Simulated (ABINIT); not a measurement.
# Band structure of MgO

MgO, hexagonal, space group P6₃/mmc (No. 194), with a = 3.486 Å and c = 4.178 Å. These bands were computed with LDA in ABINIT (a plane-wave cutoff of 1034 eV). Dots are the computed points. Zero is the top of the valence band.

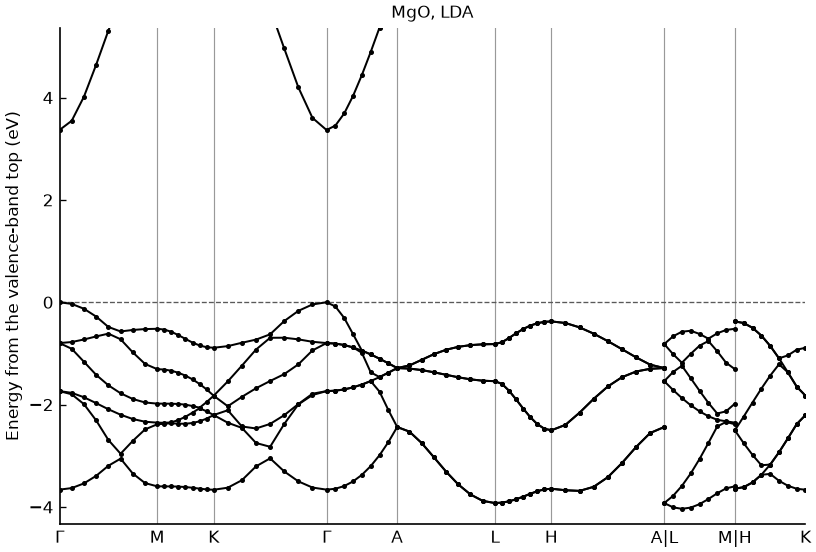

Both band edges lie at Γ on this path. The smallest gap on the path, 3.37 eV, is a vertical one to within 0.01 eV. The top valence bands (6 of them) reach down to −4.0 eV. Gaps from LDA tend to fall short of measured ones, often by a third or more. MgO normally takes another structure (Fm3̄m).

| point | highest filled (eV) | lowest empty (eV) | difference (eV) |
| --- | --- | --- | --- |
| Γ | 0.00 | 3.37 | 3.37 |
| M | −0.52 | 6.85 | 7.37 |
| K | −0.89 | 7.16 | 8.05 |
| A | −1.29 | 6.36 | 7.65 |
| L | −0.82 | 7.18 | 8.00 |
| H | −0.37 | 8.01 | 8.38 |

Some of these levels lie outside the frame of the plot.

Wall times in the study that this comes from, which may hold more runs than are used here (ABINIT, LDA, MgO, 4 atoms, cutoff 38 Ha), all on 4 MPI ranks of Arm Neoverse V1, shared host:

| run | k-mesh | wall time |
| --- | --- | --- |
| SCF | 6×6×6 | 19 s |
| bands | – | 23 s |

Each time is that of one step. Some steps read the files of earlier runs, which need not all be listed here.
